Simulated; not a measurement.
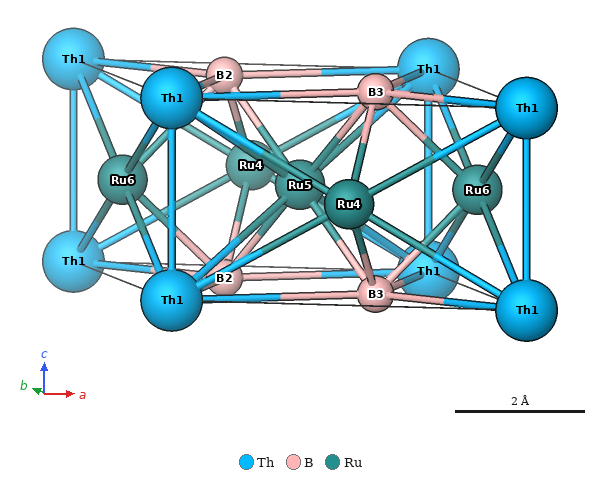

*The structure as given in the input (ball-and-stick view of the cell of the calculation, seen slightly off an axis; atoms are numbered from 1 in the order of the input).*

## Geometry relaxation of ThRu3B2

The run: geometry relaxation of ThRu3B2 (P6/mmm, 6 atoms in the cell). Method and program: DFT PBEsol, scalar-relativistic, plane waves, PAW, no spin polarisation.

The structure derives from an entry of the Crystallography Open Database. Figures and captions count atoms from 1; the log counts them from 0 in places.

### Log
```
Engine: dft, aarch64-unknown-linux-gnu
Pseudopotentials: kind: paw
Pseudopotential: Th, paw, valence charge 12, recommended cutoff 420 eV (normal), Th.paw
Pseudopotential: B, paw, valence charge 3, recommended cutoff 420 eV (normal), B.paw
Pseudopotential: Ru, paw, valence charge 16, recommended cutoff 420 eV (normal), Ru.paw
Functional definition: PBEsol
  exchange = pbesol_x
  correlation = pbesol_c
Crystal: 6 atoms, lattice volume = 89.284 Å³
Basis set: ecut = 420 eV, 1763 PW (Γ), exchange–correlation on 80×80×48 points (8 copies of the dense FFT grid, shifted against one another)
Bands: 40, of which v1, the nominal top of the filled ones, is band 33 counted from 1 (32 counted from 0)
Symmetry: 24 space group operations
Space group: P6/mmm (ITA 191), of the structure as read, at distance tolerance 4.5e-5 Å
k-points: 16 of 96
Non-local potential: Th, projectors of the file, l = 0: 3, l = 1: 2, l = 2: 2, l = 3: 3
Non-local potential: B, projectors of the file, l = 0: 2, l = 1: 2, l = 2: 1
Non-local potential: Ru, projectors of the file, l = 0: 3, l = 1: 2, l = 2: 2, l = 3: 1
PAW form: soft (Blöchl's): semilocal exchange-correlation on the pseudo side does not see the compensation charge
PAW frozen core: Th, regenerated for the run's functional, and the local potential with it (the file was generated under x = pbe(κ = 0.804, μ = 0.2195149727645171), c = pbe(β = 0.06672455060314922))
PAW frozen core: B, regenerated for the run's functional, and the local potential with it (the file was generated under x = pbe(κ = 0.804, μ = 0.2195149727645171), c = pbe(β = 0.06672455060314922))
PAW frozen core: Ru, regenerated for the run's functional, and the local potential with it (the file was generated under x = pbe(κ = 0.804, μ = 0.2195149727645171), c = pbe(β = 0.06672455060314922))
PAW one-centre angular grid: Th, 590 points (default); XC on 64 Gauss nodes
PAW one-centre angular grid: B, 110 points (default); XC on 64 Gauss nodes
PAW one-centre angular grid: Ru, 590 points (default); XC on 64 Gauss nodes
Initial density: superposition of atomic densities (neutral atoms: chi_scale 0, normalization atom), corrected by the library's trained network
Initial wavefunctions: pseudopotential atomic-orbital guess
Functional: x = pbesol(κ = 0.804, μ = 0.12345679012345678), c = pbesol(β = 0.046)
SCF iter   1: F=—  HF=-30813.317184 eV  |F-HF|=—  |Δ(HF+E_count)|=         —  Δρ=6.31e-3  dr2=4.59e-2  ethr=1.77e-3  ⟨swp⟩=5.1  Hψ=2119  notcnv=0  defer=1
preconditioner: auto → Resta (q_TF=auto, 2.594 Å⁻¹)  ε∞=14.2  [insulator: Δε(μ)=0.071 eV  Ē_g=6.843 eV  σ=0.050 eV  W_gap=0.58  n_scr=32 (ndim 8)  ℏωp=24.9 eV  f_vac=0.000  D(μ)=7.48/eV (n_scr^D=74)  ε∞_Penn≈14.2]
SCF iter   2: F=—  HF=-30813.312897 eV  |F-HF|=—  |Δ(HF+E_count)|=   4.29e-3  Δρ=2.69e-3  dr2=5.72e-3  ethr=6.96e-5  ⟨swp⟩=2.4  Hψ=1083  notcnv=0  defer=9
SCF iter   3: F=—  HF=-30813.311350 eV  |F-HF|=—  |Δ(HF+E_count)|=   1.55e-3  Δρ=6.58e-4  dr2=3.84e-4  ethr=8.67e-6  ⟨swp⟩=2.0  Hψ=869  notcnv=0  defer=9
SCF iter   4: F=—  HF=-30813.311251 eV  |F-HF|=—  |Δ(HF+E_count)|=   9.88e-5  Δρ=1.02e-4  dr2=8.31e-6  ethr=5.82e-7  ⟨swp⟩=2.1  Hψ=1045  notcnv=0  defer=9
SCF iter   5: F=—  HF=-30813.311249 eV  |F-HF|=—  |Δ(HF+E_count)|=   2.41e-6  Δρ=2.81e-5  dr2=7.32e-7  ethr=1.26e-8  ⟨swp⟩=2.1  Hψ=950  notcnv=0  defer=9
SCF iter   6: F=-30813.311249 eV  HF=-30813.311249 eV  |F-HF|=9.79e-9  |Δ(HF+E_count)|=   1.26e-7  Δρ=4.98e-6  dr2=2.27e-8  ethr=1.52e-10  ⟨swp⟩=9.9  Hψ=2768  notcnv=0
SCF 1 converged in 6 iterations: F = -30813.311249 eV  dr2 = 2.27e-8
  greatest PAW one-centre occupation: 0.999 electrons in one spin orbital (limit 2), on the Ru atom at site 5 (counted from 0), in its partial waves of l = 0
relax step   1: F+E_penalty+E_count = -30813.31124854 eV  Δ(F+E_penalty+E_count) = +0.000e0 eV  max|allowed force component| = 1.110e-16 eV/Å  Δτ_max = 0.0000 Å  P = -22.602 GPa  Ω = 89.284 Å³  fix = [volume]  reactions: volume -22.602 GPa  (6 SCF iters, dr2 threshold 1.00e-7 eV, accepted)
Basis set: ecut = 420 eV, 1739 PW (Γ), exchange–correlation on 80×80×48 points (8 copies of the dense FFT grid, shifted against one another)
Initial density: handed on by an earlier stage of this run
Initial wavefunctions: those handed on with the density
iter 1 solved again at ethr=8.19e-5 eV; its pass at ethr=3.10e-3 eV (dr2=5.40e-2 eV) is discarded
SCF iter   1: F=—  HF=-30813.323473 eV  |F-HF|=—  |Δ(HF+E_count)|=         —  Δρ=5.43e-3  dr2=5.33e-2  ethr=8.19e-5  ⟨swp⟩=1.5  Hψ=3227  notcnv=0
preconditioner: auto → Resta (q_TF=auto, 2.594 Å⁻¹)  ε∞=14.2  [insulator: Δε(μ)=0.089 eV  Ē_g=6.838 eV  σ=0.050 eV  W_gap=0.78  n_scr=32 (ndim 8)  ℏωp=24.9 eV  f_vac=0.000  D(μ)=4.01/eV (n_scr^D=32)  ε∞_Penn≈14.2]
SCF iter   2: F=—  HF=-30813.317399 eV  |F-HF|=—  |Δ(HF+E_count)|=   6.07e-3  Δρ=1.77e-3  dr2=2.75e-3  ethr=8.07e-5  ⟨swp⟩=1.7  Hψ=660  notcnv=0
preconditioner: auto → Kerker (q_TF=auto, 2.594 Å⁻¹)  [metal: Δε(μ)=0.031 eV  Ē_g=6.851 eV  σ=0.050 eV  W_gap=0.33  n_scr=32 (ndim 8)  ℏωp=24.9 eV  f_vac=0.000  D(μ)=4.58/eV (n_scr^D=44)]
SCF iter   3: F=—  HF=-30813.316834 eV  |F-HF|=—  |Δ(HF+E_count)|=   5.64e-4  Δρ=6.86e-4  dr2=3.42e-4  ethr=4.17e-6  ⟨swp⟩=1.4  Hψ=701  notcnv=0
SCF iter   4: F=—  HF=-30813.316753 eV  |F-HF|=—  |Δ(HF+E_count)|=   8.12e-5  Δρ=1.20e-4  dr2=1.84e-5  ethr=5.19e-7  ⟨swp⟩=2.5  Hψ=929  notcnv=0
SCF iter   5: F=—  HF=-30813.316750 eV  |F-HF|=—  |Δ(HF+E_count)|=   3.37e-6  Δρ=3.10e-5  dr2=1.04e-6  ethr=2.78e-8  ⟨swp⟩=2.0  Hψ=823  notcnv=0
SCF iter   6: F=-30813.316750 eV  HF=-30813.316750 eV  |F-HF|=3.31e-8  |Δ(HF+E_count)|=   2.94e-7  Δρ=5.87e-6  dr2=5.39e-8  ethr=9.09e-10  ⟨swp⟩=5.5  Hψ=2500  notcnv=0
SCF 2 converged in 6 iterations: F = -30813.316750 eV  dr2 = 5.39e-8
  greatest PAW one-centre occupation: 0.999 electrons in one spin orbital (limit 2), on the Ru atom at site 3 (counted from 0), in its partial waves of l = 0
relax step   2: F+E_penalty+E_count = -30813.31674958 eV  Δ(F+E_penalty+E_count) = -5.501e-3 eV  max|allowed force component| = 4.472e-17 eV/Å  Δτ_max = 0.0000 Å  P = -22.751 GPa  Ω = 89.284 Å³  energy of the carried Pulay correction = -1.122e-5 eV  fix = [volume]  reactions: volume -22.751 GPa  (6 SCF iters, dr2 threshold 6.00e-7 eV, accepted)
Initial wavefunctions: pseudopotential atomic-orbital guess (no wavefunctions were taken with the density)
iter 1 solved again at ethr=2.63e-7 eV; its pass at ethr=3.10e-3 eV (dr2=1.74e-4 eV) is discarded
SCF iter   1: F=—  HF=-30813.316826 eV  |F-HF|=—  |Δ(HF+E_count)|=         —  Δρ=2.41e-5  dr2=1.24e-7  ethr=2.63e-7  ⟨swp⟩=3.3  Hψ=3928  notcnv=0
eigensolver tolerance schedule: the retry pair's looser diagonalisation over-reported the residual by 1402.13 of it (diagonalisation noise at 0.14 of the residual, at the tolerance the schedule requests for it); recorded, not acted on — ethr = c·dr2/N_el stays at c = 1.0e-1
preconditioner: auto → Kerker (q_TF=auto, 2.594 Å⁻¹)  [metal: Δε(μ)=0.017 eV  Ē_g=6.851 eV  σ=0.050 eV  W_gap=0.19  n_scr=32 (ndim 8)  ℏωp=24.9 eV  f_vac=0.000  D(μ)=4.82/eV (n_scr^D=44)]
SCF iter   2: F=—  HF=-30813.316831 eV  |F-HF|=—  |Δ(HF+E_count)|=   4.37e-6  Δρ=1.18e-5  dr2=2.81e-8  ethr=1.88e-10  ⟨swp⟩=3.1  Hψ=1395  notcnv=0
iter 3 did not close the SCF: its close was put off for the readings that it lacked (scf_convergence_deferred on its scf_iter line)
SCF iter   3: F=-30813.316831 eV  HF=-30813.316831 eV  |F-HF|=1.54e-9  |Δ(HF+E_count)|=   1.99e-8  Δρ=2.14e-6  dr2=3.49e-9  ethr=4.25e-11  ⟨swp⟩=2.4  Hψ=969  notcnv=0
iter 4 did not close the SCF: its close was put off for the readings that it lacked (scf_convergence_deferred on its scf_iter line)
SCF iter   4: F=-30813.316831 eV  HF=-30813.316831 eV  |F-HF|=1.06e-10  |Δ(HF+E_count)|=  4.69e-10  Δρ=4.97e-7  dr2=2.34e-10  ethr=5.29e-12  ⟨swp⟩=2.2  Hψ=885  notcnv=0
iter 5 did not close the SCF: its close was put off for the readings that it lacked (scf_convergence_deferred on its scf_iter line)
SCF iter   5: F=-30813.316831 eV  HF=-30813.316831 eV  |F-HF|=7.28e-12  |Δ(HF+E_count)|=  5.09e-11  Δρ=1.20e-7  dr2=1.53e-11  ethr=1.00e-12  ⟨swp⟩=1.2  Hψ=643  notcnv=0
SCF iter   6: F=-30813.316831 eV  HF=-30813.316831 eV  |F-HF|=7.28e-12  |Δ(HF+E_count)|=  7.28e-12  Δρ=3.29e-8  dr2=1.27e-12  ethr=1.00e-12  ⟨swp⟩=2.1  Hψ=1566  notcnv=0
SCF 3 converged in 6 iterations: F = -30813.316831 eV  dr2 = 1.27e-12
relax step   3: F+E_penalty+E_count = -30813.31683080 eV  Δ(F+E_penalty+E_count) = -8.122e-5 eV  max|allowed force component| = 4.318e-17 eV/Å  Δτ_max = 0.0000 Å  P = -22.750 GPa  Ω = 89.284 Å³  fix = [volume]  reactions: volume -22.750 GPa  stress off target by 1.93e-1 GPa on what of the cell is left free  SCF on the basis re-selected at this cell (its energy is not comparable with the rows above)  (6 SCF iters)
```

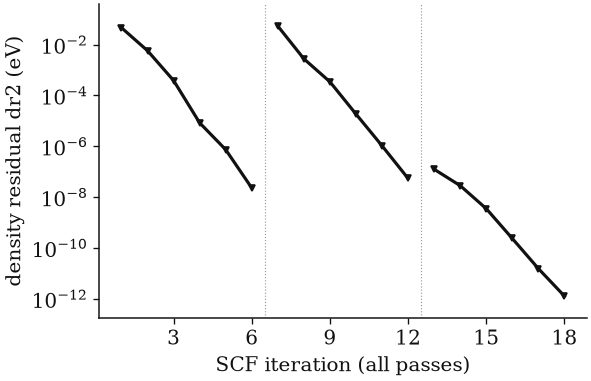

*Convergence of the self-consistent field: density residual dr2 against the SCF iteration. The dotted lines part the SCF passes of the relaxation: geometry steps, rejected trials and re-solves on a re-selected basis.*

The passes take 6, 6 and 6 iterations.

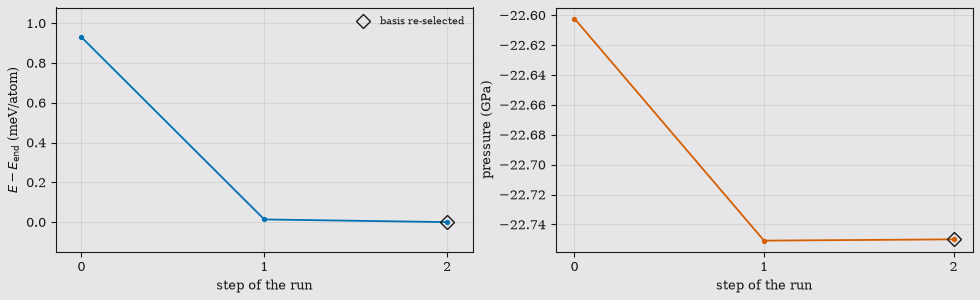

*Progress of the relaxation, step by step (the first geometry is step 0 here and step 1 in the log).*

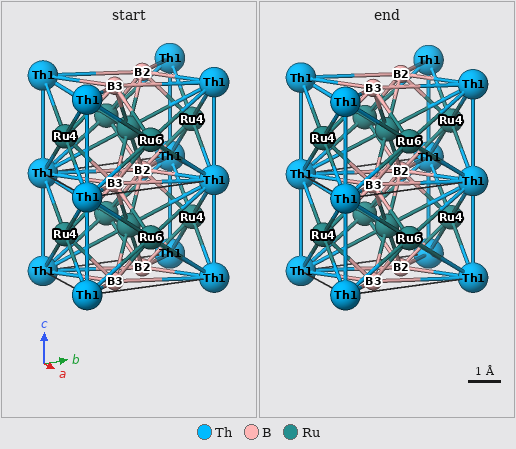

*Before (left) and after (right) the relaxation, at one scale (ball-and-stick view of the cell of the calculation, repeated 1 × 1 × 2, seen slightly off an axis).*

The atoms keep their places relative to the cell (all moves are under 0.005 Å). The drawn cell changes at constant volume: a = b 5.705 → 5.736 Å (+0.5 %), c 3.168 → 3.134 Å (−1.1 %). Distances before and after: Th1–Th1 3.168 → 3.134 Å, Th1–B2 3.294 → 3.312 Å, Th1–Ru4 3.263 → 3.268 Å, B2–Ru4 2.285 → 2.280 Å. The space group stays P6/mmm (No. 191). The energy falls by 0.9 meV per atom in 1 geometry step. All forces vanish by symmetry, so only the cell relaxes. Pressure: −22.60 GPa at the start and −22.75 GPa at the end. A last SCF at the same geometry on a re-selected plane-wave basis shifts the energy by next to nothing (0.0 meV per atom). (Atoms are counted from 1 in the order of the input.)

```
basis re-selected at this cell: Δ(F+E_penalty+E_count) = -8.122e-5 eV, ΔP = +0.001 GPa vs the last step (what re-selecting the basis moved, of the pressure what is left beyond the Pulay correction that the steps carried, after the strain that the cell walked since its last selection, with what the two solves' SCF thresholds leave and, on support functions, any second-order correction that the steps lacked; it is no measure of the basis error at this ecutwfc). This SCF's stress stands 1.93e-1 GPa from its target on what of the cell is left free (relax.cell.stress_tol is 4.00e-1 GPa) and its largest allowed force component is 4.32e-17 eV/Å (relax.f_tol is 4.00e-2 eV/Å): within both
SCF converged after 6 iterations
Free energy (F): -30813.316831 eV
Harris-Foulkes:  -30813.316831 eV  (|F-HF|=7.28e-12)
Internal energy: -30813.310804 eV  (E = F + TS)
E sigma→0 (E₀):  -30813.313817 eV
Entropy (-TS):   -0.006027 eV (-1.004 meV/atom)
Fermi energy:    17.228031 eV
--- Per-component energies (eV) ---
  E_band       = -332.609808
  E_kinetic    = 1850.940610
  E_local      = -5508.876451  (includes V_loc(G=0)·N_el)
  E_nonlocal   = 1218.756624
  E_hartree    = 1895.878795
  E_xc         = -1013.981923
  E_vxc        = -964.363520  (∫ρ·V_xc dr)
  E_paw        = -22223.479150  (= ΣΔE_a)
  E_vpaw       = -720.824156  (= ΣTr[D̂ρ^β])
  E_aug_tail   = -0.000573  (compensation charges beyond the density's cutoff)
  E_ewald      = -7033.475374
  E_core_change = 0.926638  (= ΣΔE_core)
  E_smearing   = -0.006027  (= −TS)
  E_closure    = 0.000000  (closes the sum)
  Σ components = -30813.316831   (vs F -30813.316831, Δ=0.00e0)
--- Forces (eV/Å), atoms counted from 1 ---
  atom   1  Th     0.00000000     0.00000000     0.00000000
  atom   2  B     -0.00000000    -0.00000000     0.00000000
  atom   3  B     -0.00000000     0.00000000    -0.00000000
  atom   4  Ru     0.00000000     0.00000000     0.00000000
  atom   5  Ru    -0.00000000    -0.00000000     0.00000000
  atom   6  Ru     0.00000000     0.00000000     0.00000000
  max |Σ_I F_I| component: 2.31e-17 eV/Å
--- Stress (GPa, compression-positive) ---
      -22.846514      -0.000000       0.000000
       -0.000000     -22.846514      -0.000000
        0.000000      -0.000000     -22.556798
  P = ⅓ Tr σ = -22.7499 GPa (-227.499 kbar)
--- Band table (eV; the first three rows and the last of 16) ---
  k-point 0: bands = ["-54.9093", "-54.8693", "-54.8693", "-25.3075", "-24.9889", "-24.9889", "-24.9490", "-24.9011", "-24.9011", "-24.6997", "-24.6997", "-24.5947", "-21.8478", "0.1878", "0.1878", "1.7808", "7.6927", "11.5569", "11.8171", "11.8171", "13.0059", "13.0564", "13.3757", "14.3078", "14.3078", "15.8413", "15.8413", "16.3872", "16.3872", "17.2846", "17.2846", "17.3810", "17.3810", "17.5171", "17.5279", "18.8410", "18.9331", "18.9331", "19.1801", "20.0189"]
  k-point 1: bands = ["-54.9072", "-54.8673", "-54.8673", "-25.3034", "-24.9853", "-24.9853", "-24.9822", "-24.9317", "-24.9317", "-24.6968", "-24.6968", "-24.5923", "-21.7673", "0.2944", "0.2944", "0.7441", "8.1419", "10.6891", "12.3176", "12.3176", "13.0212", "14.0547", "14.0602", "14.5422", "14.5422", "14.7594", "14.7594", "16.4768", "16.4768", "16.7037", "16.7037", "17.1085", "18.0901", "18.0901", "18.3053", "18.7428", "18.8545", "19.4101", "19.4101", "19.8197"]
  k-point 2: bands = ["-54.9030", "-54.8632", "-54.8632", "-25.2953", "-25.0481", "-24.9925", "-24.9925", "-24.9782", "-24.9782", "-24.6910", "-24.6910", "-24.5875", "-21.6006", "-0.8956", "0.5170", "0.5170", "9.3364", "9.7650", "12.3599", "13.4942", "13.4942", "13.6805", "13.6805", "14.9009", "15.1588", "15.1588", "15.2726", "16.1491", "16.1491", "16.4700", "16.6637", "16.6637", "17.0047", "17.0047", "18.1324", "18.8815", "19.0558", "19.0558", "19.6154", "20.3695"]
  k-point 15: bands = ["-54.8877", "-54.8744", "-54.8612", "-25.1773", "-25.0639", "-25.0606", "-25.0415", "-25.0230", "-24.9413", "-24.7245", "-24.6714", "-24.6291", "-21.5168", "-1.5534", "0.6509", "0.6581", "9.8761", "10.5508", "11.8334", "12.9910", "13.1705", "13.7431", "13.7857", "14.2291", "14.4308", "14.8098", "15.0859", "15.7124", "16.3368", "16.6796", "16.7009", "16.9940", "17.7108", "17.9150", "18.1673", "18.2454", "18.8725", "19.2121", "19.8160", "20.2736"]
--- Relaxed structure (2 steps of the walk, 2 accepted, 1 SCFs on fresh bases) ---
  F+E_penalty+E_count = -30813.31683080 eV   max|allowed force component| = 4.318e-17 eV/Å   (the final SCF, on the basis selected at the relaxed cell)
  cell:  # Å, volume = 89.2837 Å³
    - [5.735776820800577, 0.0, 0.0]
    - [-2.8678884104002886, 4.967328437251243, 0.0]
    - [0.0, 0.0, 3.1336978953649184]
  atoms:
    - { symbol: Th, position: [4.561456754386196e-35, 1.2453213040390945e-35, 0.0] }
    - { symbol: B, position: [0.33333333333333326, 0.6666666666666666, 0.0] }
    - { symbol: B, position: [0.6666666666666667, 0.3333333333333333, 0.0] }
    - { symbol: Ru, position: [0.5, 4.169119148304794e-35, 0.5] }
    - { symbol: Ru, position: [0.5, 0.49999999999999994, 0.5] }
    - { symbol: Ru, position: [-2.7755575615628914e-17, 0.49999999999999994, 0.5] }
```

### Trajectory as extended XYZ (Å, eV, eV/Å), 3 frames, from step=1 to step=3
```
6
Lattice="5.7046 0.0000 0.0000 -2.8523 4.9403 0.0000 0.0000 0.0000 3.1681" Properties=species:S:1:pos:R:3:forces:R:3 step=1 energy=-30813.31125 pressure_GPa=-22.60
Th    0.0000    0.0000    0.0000    0.0000   0.0000   0.0000
B     0.0000    3.2935    0.0000    0.0000   0.0000   0.0000
B     2.8523    1.6468    0.0000    0.0000   0.0000   0.0000
Ru    2.8523    0.0000    1.5840    0.0000   0.0000   0.0000
Ru    1.4261    2.4702    1.5840    0.0000   0.0000   0.0000
Ru   -1.4261    2.4702    1.5840    0.0000   0.0000   0.0000
6
Lattice="5.7358 0.0000 0.0000 -2.8679 4.9673 0.0000 0.0000 0.0000 3.1337" Properties=species:S:1:pos:R:3:forces:R:3 step=2 energy=-30813.31675 pressure_GPa=-22.75
Th    0.0000    0.0000    0.0000    0.0000   0.0000   0.0000
B     0.0000    3.3116    0.0000    0.0000   0.0000   0.0000
B     2.8679    1.6558    0.0000    0.0000   0.0000   0.0000
Ru    2.8679    0.0000    1.5668    0.0000   0.0000   0.0000
Ru    1.4339    2.4837    1.5668    0.0000   0.0000   0.0000
Ru   -1.4339    2.4837    1.5668    0.0000   0.0000   0.0000
6
Lattice="5.7358 0.0000 0.0000 -2.8679 4.9673 0.0000 0.0000 0.0000 3.1337" Properties=species:S:1:pos:R:3:forces:R:3 step=3 energy=-30813.31683 pressure_GPa=-22.75
Th    0.0000    0.0000    0.0000    0.0000   0.0000   0.0000
B     0.0000    3.3116    0.0000    0.0000   0.0000   0.0000
B     2.8679    1.6558    0.0000    0.0000   0.0000   0.0000
Ru    2.8679    0.0000    1.5668    0.0000   0.0000   0.0000
Ru    1.4339    2.4837    1.5668    0.0000   0.0000   0.0000
Ru   -1.4339    2.4837    1.5668    0.0000   0.0000   0.0000
```

This output came from the following input.

### The input
```yaml
crystal:
  lattice:
    - [5.704581324, 0.0, 0.0]
    - [-2.852290662, 4.9403123445, 0.0]
    - [0.0, 0.0, 3.1680648541]
  atoms:
    - { symbol: Th, position: [0.0, 0.0, 0.0] }
    - { symbol: B, position: [0.3333333333, 0.6666666667, 0.0] }
    - { symbol: B, position: [0.6666666667, 0.3333333333, 0.0] }
    - { symbol: Ru, position: [0.5, 0.0, 0.5] }
    - { symbol: Ru, position: [0.5, 0.5, 0.5] }
    - { symbol: Ru, position: [0.0, 0.5, 0.5] }
basis:
  ecutwfc: 420
  ecutrho_ratio: 4
kpoints:
  mp_grid: { grid: [4, 4, 6] }
hamiltonian:
  xc: pbesol
scf:
  occupations: { method: gaussian, width: 0.05 }
output:
  forces: true
  stress: true
  eigenvalues: true
relax:
  f_tol: 0.04
  max_steps: 40
  cell: { stress_tol: 0.4, fix: [volume] }
```

Command:
```bash
dft run input.yaml --threads 4 --pin off --max-ram 8192MiB --backend cpu --events-out ev --progress --plain --runs-dir out
```

### Key numbers

| quantity | value |
| --- | --- |
| outcome | converged |
| space group (tolerance 0.01 Å) | P6/mmm (191) |
| electrons treated | 66 |
| free energy | −30813.3168 eV |
| Fermi energy | 17.228 eV |
| gap on the k-point mesh | none (metallic) |
| pressure | −22.75 GPa |
| final volume | 89.28 Å³ |
| largest force (length of the vector) at the end | under 0.001 eV/Å |
| final cell | a = 5.736 Å, b = 5.736 Å, c = 3.134 Å, α = 90.00°, β = 90.00°, γ = 120.00° |
| hardware | 4 threads of Arm Neoverse V2, 24 GiB of memory available, shared host |
| wall time | 3.6 s (CPU time 11 s) |
| peak memory | 0.47 GiB |

Spin–orbit coupling is left out, which matters for Th. The cell is under a tension of 23 GPa at this level, so it is not at its equilibrium volume.
